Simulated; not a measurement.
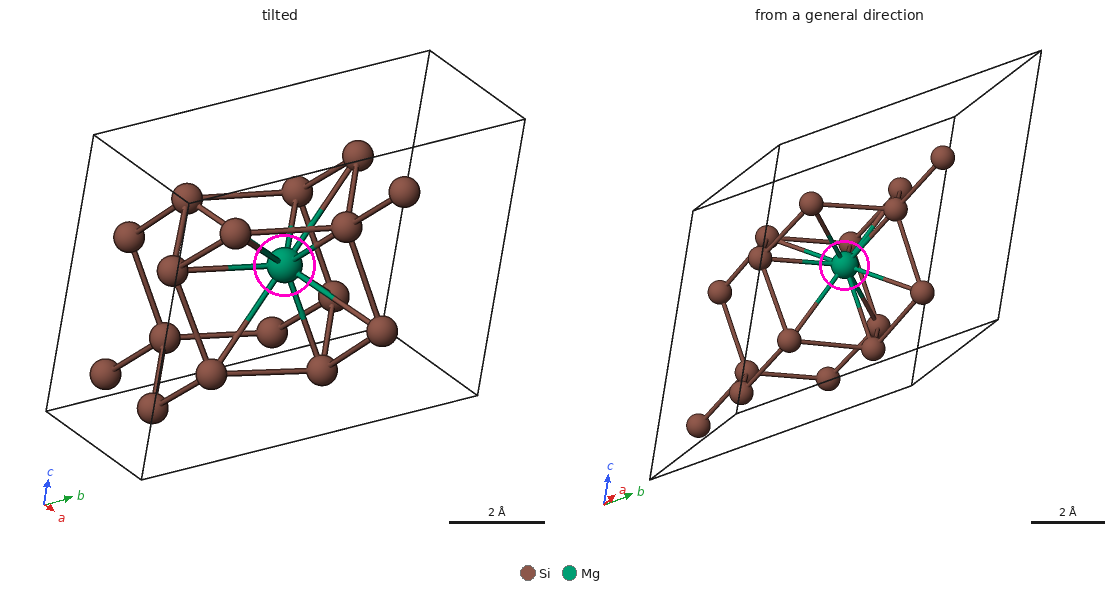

An orthographic ball-and-stick view of the structure, slightly off an axis and from a general direction. The supercell is drawn as a box. The host is Si, in a cell of 16 sites, and the cell carries a charge of +1. A ring marks the defect's site.

> Identify the point defect.

An interstitial magnesium atom. It is bonded to ten Si at about 2.5 to 2.8 Å.

Level of theory: DFT PBE, scalar-relativistic, plane waves, PAW. Settings were E_cut = 420 eV, the zone sampled with 2×2×2 points, Gaussian smearing of 0.01 eV, collinear spins.

> Is the defect magnetic?

No net moment in this solution; with an odd number of electrons that comes from partly filled bands.

The atoms were relaxed in the host's cell with DFT PBE, scalar-relativistic, plane waves, PAW.

The PBE relaxation behind this (17 atoms in its input) took 35 s on 4 threads of Intel Xeon at 2.1 GHz (Emerald Rapids), with a peak memory of 0.98 GiB. The machine was shared, so the time is rough. The program was a development build.
